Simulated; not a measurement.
## Single-point calculation, with input and output: Al

- system: Al (I4/mmm, 1 atom in the cell)
- method: DFT LDA+D3(BJ), scalar-relativistic, plane waves, PAW, PAW set soft_1, no spin polarisation

The structure derives from an entry of the Crystallography Open Database.

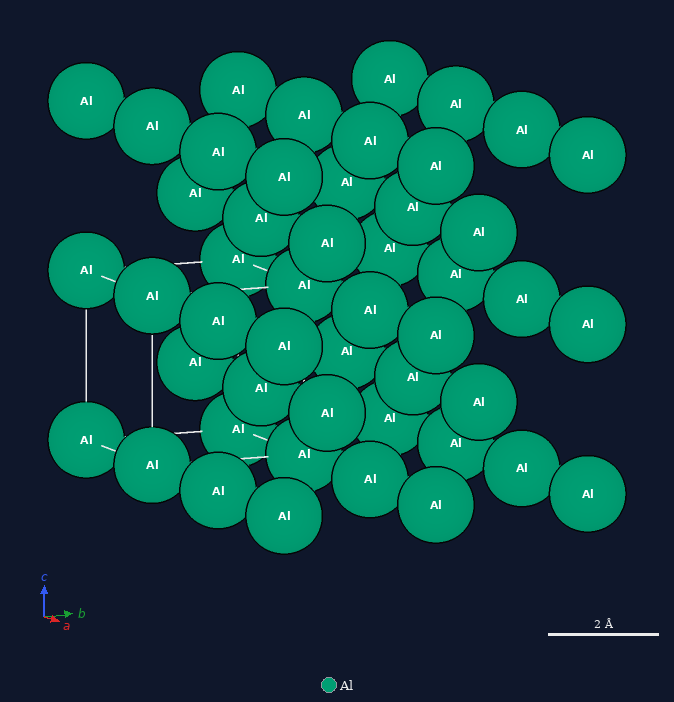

Fig. 1: The structure (spheres-only view of the cell 2 times as large as that of the calculation, set on its symmetry axes, repeated 3 × 2 × 2, seen slightly off an axis).

**Input**
```yaml
crystal:
  lattice:
    - [0.0, 2.135889119, 1.5683833801]
    - [2.135889119, 0.0, 1.5683833801]
    - [2.135889119, 2.135889119, 0.0]
  atoms:
    - { symbol: Al, position: [0.0, 0.0, 0.0] }
basis:
  ecutwfc: 420
kpoints:
  mp_grid: { grid: [22, 22, 22] }
hamiltonian:
  xc: lda
  pseudopotentials: { kind: paw, paw: { folder: soft_1 } }
  dispersion: d3bj
scf:
  occupations: { method: gaussian, width: 0.15 }
output:
  forces: true
  stress: true
  eigenvalues: true
  write_density: true
  write_potential: true
  elf: true
  volumetric_format: npy
```

Launched with:
```bash
dft run input.yaml --threads 1 --pin off --max-ram 2048MiB --backend cpu --events-out ev --progress --plain --runs-dir out
```

**What the program printed**
```
Warning: [file] the record states the generating functional pbe (its physics header spells it `PBE`), which answers neither for hamiltonian.xc's functional nor for the lda family's — results may be inconsistent (PPs are generated against a specific XC)
Warning: the engine holds no damping parameters fitted to this dispersion correction and functional, so the run takes those fitted to pbe (hamiltonian.dispersion, under Limitations)
Engine: dft, aarch64-unknown-linux-gnu
Pseudopotentials: kind: paw
Pseudopotential: Al, paw, valence charge 3, recommended cutoff 420 eV (normal), [file]
Functional definition: SPW92
  exchange = slater_x
  correlation = pw_c
Crystal: 1 atoms, lattice volume = 14.310 Å³
Basis set: ecut = 420 eV, 289 PW (Γ)
Bands: 6, of which v1, the nominal top of the filled ones, is band 2 counted from 1 (1 counted from 0)
Symmetry: 16 space group operations
Space group: I4/mmm (ITA 139), of the structure as read, at distance tolerance 2.4e-5 Å
k-points: 834 of 10648
Non-local potential: Al, projectors of the file, l = 0: 2, l = 1: 2, l = 2: 1
PAW form: soft (Blöchl's): semilocal exchange-correlation on the pseudo side does not see the compensation charge
PAW frozen core: Al, regenerated for the run's functional, and the local potential with it (the file was generated under x = pbe(κ = 0.804, μ = 0.2195149727645171), c = pbe(β = 0.06672455060314922))
PAW one-centre angular grid: Al, 110 points (default); XC on 64 Gauss nodes
Initial density: superposition of atomic densities (chi_scale 0.1, normalization cell)
Initial wavefunctions: pseudopotential atomic-orbital guess
Functional: x = slater, c = lda
SCF iter   1: F=—  HF=-513.179239 eV  |F-HF|=—  |Δ(HF+E_count)|=         —  Δρ=2.23e-2  dr2=7.42e-2  ethr=3.10e-3  ⟨swp⟩=4.3  Hψ=43700  notcnv=0
preconditioner: auto → none  [metal: Δε(μ)=0.019 eV  Ē_g=14.422 eV  σ=0.150 eV  W_gap=0.07  n_scr=0 (ndim 8)  ℏωp=17.0 eV  f_vac=0.000  D(μ)=0.37/eV (n_scr^D=0)]
SCF iter   2: F=—  HF=-513.124396 eV  |F-HF|=—  |Δ(HF+E_count)|=   5.48e-2  Δρ=1.06e-2  dr2=1.65e-2  ethr=2.47e-3  ⟨swp⟩=1.0  Hψ=11676  notcnv=0
SCF iter   3: F=—  HF=-513.108363 eV  |F-HF|=—  |Δ(HF+E_count)|=   1.60e-2  Δρ=2.22e-4  dr2=4.28e-6  ethr=5.50e-4  ⟨swp⟩=1.0  Hψ=4673  notcnv=0  defer=6
SCF iter   4: F=—  HF=-513.108360 eV  |F-HF|=—  |Δ(HF+E_count)|=   2.52e-6  Δρ=1.31e-5  dr2=1.22e-8  ethr=3.33e-9  ⟨swp⟩=9.8  Hψ=32844  notcnv=0
SCF iter   5: F=-513.108360 eV  HF=-513.108360 eV  |F-HF|=2.61e-12  |Δ(HF+E_count)|=   3.39e-9  Δρ=4.23e-7  dr2=8.73e-12  ethr=4.06e-10  ⟨swp⟩=4.1  Hψ=15737  notcnv=0
SCF 1 converged in 5 iterations: F = -513.108360 eV  dr2 = 8.73e-12
  greatest PAW one-centre occupation: 0.474 electrons in one spin orbital (limit 2), on the Al atom at site 0 (counted from 0), in its partial waves of l = 0
```

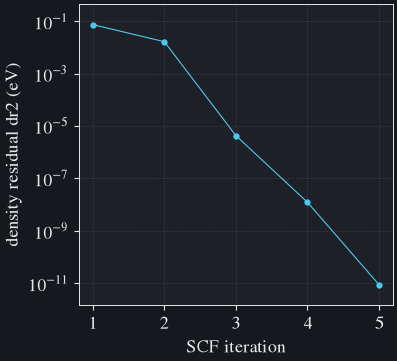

Fig. 2: Convergence of the self-consistent field: density residual dr2 against the SCF iteration. The residual falls at every step.

```
SCF converged after 5 iterations
Free energy (F): -513.108360 eV
Harris-Foulkes:  -513.108360 eV  (|F-HF|=2.61e-12)
Internal energy: -513.104181 eV  (E = F + TS)
E sigma→0 (E₀):  -513.106270 eV
Entropy (-TS):   -0.004179 eV (-4.179 meV/atom)
Fermi energy:    9.303130 eV
--- Per-component energies (eV) ---
  E_band       = 13.489862
  E_kinetic    = 24.743252
  E_local      = 12.187021  (includes V_loc(G=0)·N_el)
  E_nonlocal   = 11.177448
  E_hartree    = 0.092294
  E_xc         = -38.408939
  E_vxc        = -30.741989  (∫ρ·V_xc dr)
  E_paw        = -445.469346  (= ΣΔE_a)
  E_vpaw       = -4.060454  (= ΣTr[D̂ρ^β])
  E_aug_tail   = -0.000003  (compensation charges beyond the density's cutoff)
  E_ewald      = -77.091866
  E_disp       = -0.389758  (pairwise vdW)
  E_core_change = 0.055717  (= ΣΔE_core)
  E_smearing   = -0.004179  (= −TS)
  E_closure    = 0.000000  (closes the sum)
  Σ components = -513.108360   (vs F -513.108360, Δ=0.00e0)
--- Forces (eV/Å), atoms counted from 1 ---
  atom   1  Al     0.00000000     0.00000000     0.00000000
  max |Σ_I F_I| component: 5.24e-31 eV/Å
--- Stress (GPa, compression-positive) ---
        7.025358      -0.000000       0.000000
       -0.000000       7.025358       0.000000
       -0.000000       0.000000       8.416945
  P = ⅓ Tr σ = 7.4892 GPa (74.892 kbar)
--- Band table (eV; the first three rows and the last of 834) ---
  k-point 0: bands = ["-2.8254", "22.9269", "22.9269", "23.8564", "25.6401", "25.9911"]
  k-point 1: bands = ["-2.7610", "22.2309", "22.6496", "23.5439", "25.2132", "25.6485"]
  k-point 2: bands = ["-2.5681", "20.5927", "22.0341", "22.8632", "24.4871", "25.3584"]
  k-point 833: bands = ["10.6440", "11.7830", "11.7933", "11.7933", "12.3045", "16.5640"]
```

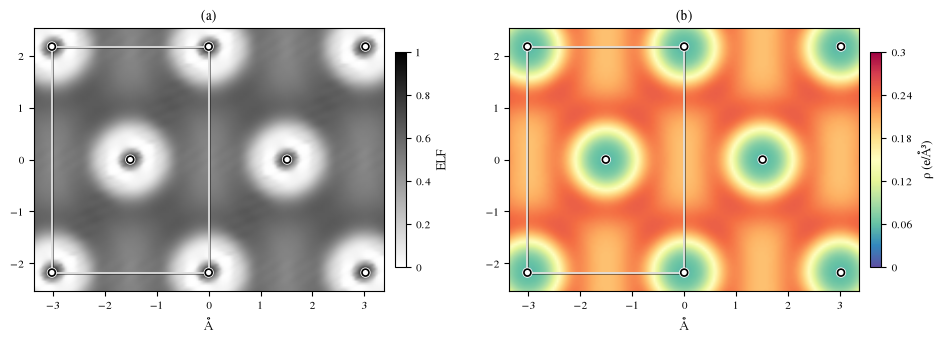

Fig. 3: (a) ELF; (b) valence pseudo-density on the (101̄) plane of the conventional cell. Circles mark the nuclei in the plane (Al). The section cuts through Al sites. Al–Al (2.65 Å): the density is about 0.24 e/Å³ at the midpoint; the ELF peaks at about 0.65 between the atoms. Away from the nuclei the density in this plane falls to 0.2 e/Å³ at its lowest. The fields are those of the smooth PAW valence density.

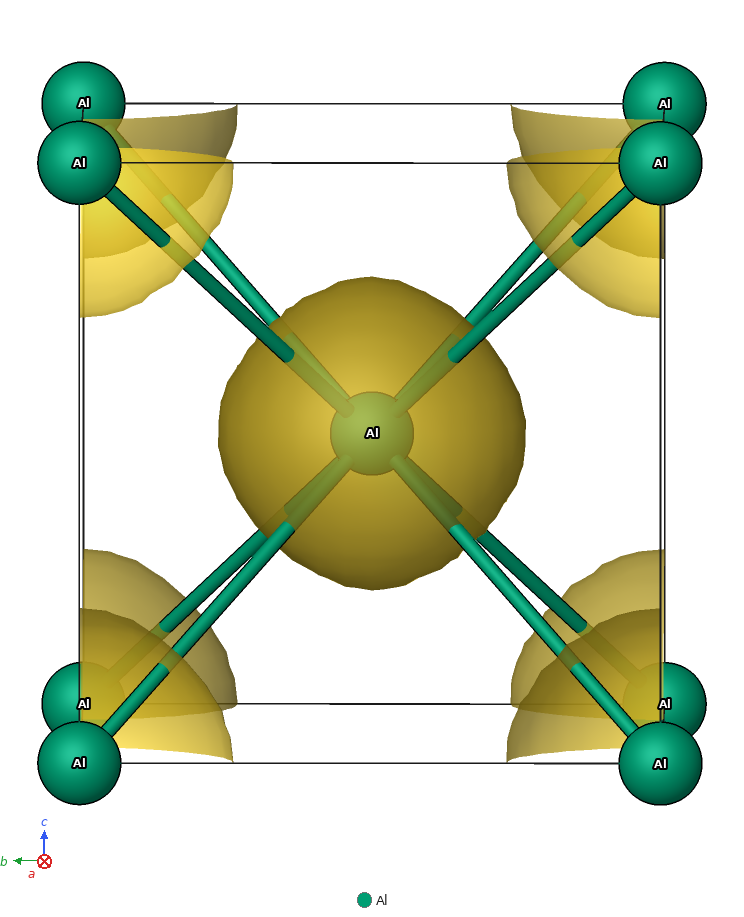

Fig. 4: Isosurface of the ELF at 0.4 (yellow), seen at an oblique angle. Only the valence region is drawn (cores and ρ < 0.01 e/Å³ removed). Sticks mark near contacts. The outline is the cell set on symmetry axes. Profiles from the grid: Al–Al (2.65 Å): the ELF peaks at about 0.65 between the atoms.

**Summary**

- outcome: converged
- space group (tolerance 0.01 Å): I4/mmm (139)
- electrons treated: 3
- free energy: −513.1084 eV
- Fermi energy: 9.303 eV
- gap on the k-point mesh: none (metallic)
- pressure: 7.49 GPa
- largest force (length of the vector): under 0.001 eV/Å
- hardware: 1 thread of Arm Neoverse N1, 98 GiB of memory available, shared host
- wall time: 12 s
- peak memory: 0.35 GiB

**Notes**

Notes on the run: the PAW datasets were made with another functional; the dispersion correction has no parameters fitted for this combination and takes those fitted for PBE. The cell is under a pressure of 7.5 GPa at this level, so it is not at its equilibrium volume.
